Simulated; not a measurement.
# How the magnetic order of MnSe melts

MnSe in the cubic space group Fm3̄m; a = 5.440 Å. Classical Heisenberg spins (512 of them), simulated by Monte Carlo with exchange couplings computed with PBEsol with a Hubbard term (U − J = 3.2 eV on Mn, a chosen value on which the result depends).

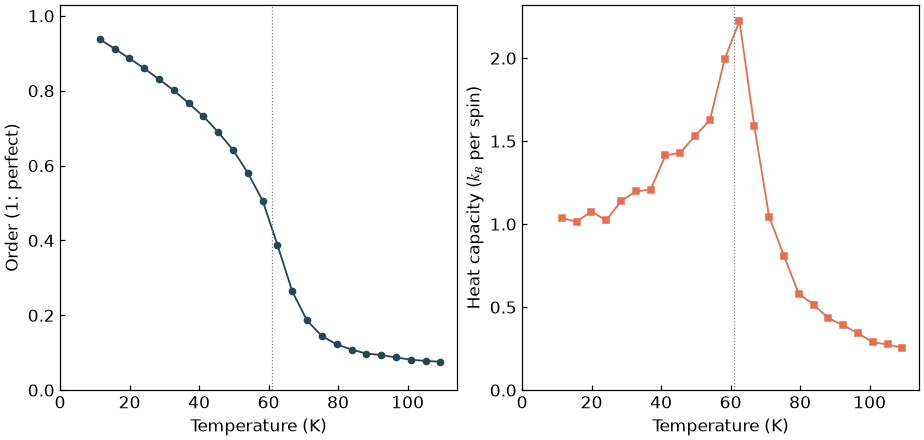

The heat capacity peaks near 61 K, where the antiferromagnetic order breaks down; the grid of temperatures makes this uncertain by some 4 K. Mean-field theory with the same couplings puts the transition at 97 K, about 60 % higher, because it leaves out the fluctuations of neighbouring spins. Couplings and temperature belong to the order that was computed; the real material may order differently. Above the peak a little order remains because the simulated piece of crystal is finite, and the scatter of the points is statistical. Towards low temperature the heat capacity tends to one k_B per spin, not to zero: the spins are classical vectors.

Run time: 16 min on 2 threads of Arm Neoverse V1, shared host (SCF, exchange couplings and bands, from a saved state, PBEsol+U, spin-polarised, MnSe, 4 atoms, k-mesh 10×10×5, cutoff 420 eV). The earlier runs whose files it reads are not counted.
